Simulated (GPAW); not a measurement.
# BeTe: the dielectric function

BeTe in the cubic space group F4̄3m; a = 5.626 Å. The response was computed with LDA in GPAW, in the random-phase approximation with local fields, on a mesh of 16 × 16 × 16 k-points, with Lorentzian lines of 0.20 eV full width, widened afterwards by a Gaussian of 0.36 eV to dampen the ripples of the k-mesh.

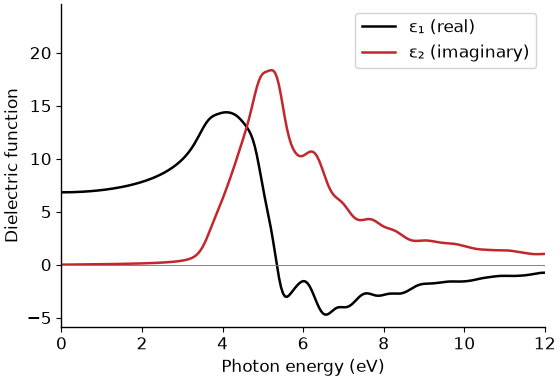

With the ions held still, the dielectric constant at zero frequency is 6.82; its root, 2.61, is the refractive index between the lattice vibrations and the gap. ε₂ is largest at 5.2 eV, where it reaches 18.4. ε₁ turns negative at 5.3 eV. The smallest vertical gap on the mesh is 3.62 eV.

Weak waves in the curves can still stem from the k-mesh. Excitons are missing, so measured absorption is stronger near its onset. The smallest gap of all, 1.88 eV on the mesh, is indirect; the weak absorption that sets in there needs phonons and is missing here. LDA as a rule gives too small gaps, so direct absorption probably starts at a higher energy in the real crystal. Spin–orbit coupling, sizeable for Te, isn't included.

Wall times in the study that this comes from, which may hold more runs than are used here (GPAW, LDA, BeTe, 2 atoms, cutoff 450 eV), all on 1 thread of Arm Neoverse V1, shared host:

| run | k-mesh | local-field cutoff | wall time |
| --- | --- | --- | --- |
| SCF | 7×7×7 | – | 3.2 s |
| states at fixed density | 16×16×16 | – | 81 s |
| dielectric function | 16×16×16 | 120 eV | 21 s |

Each time is that of one step. Some steps read the files of earlier runs, which need not all be listed here.
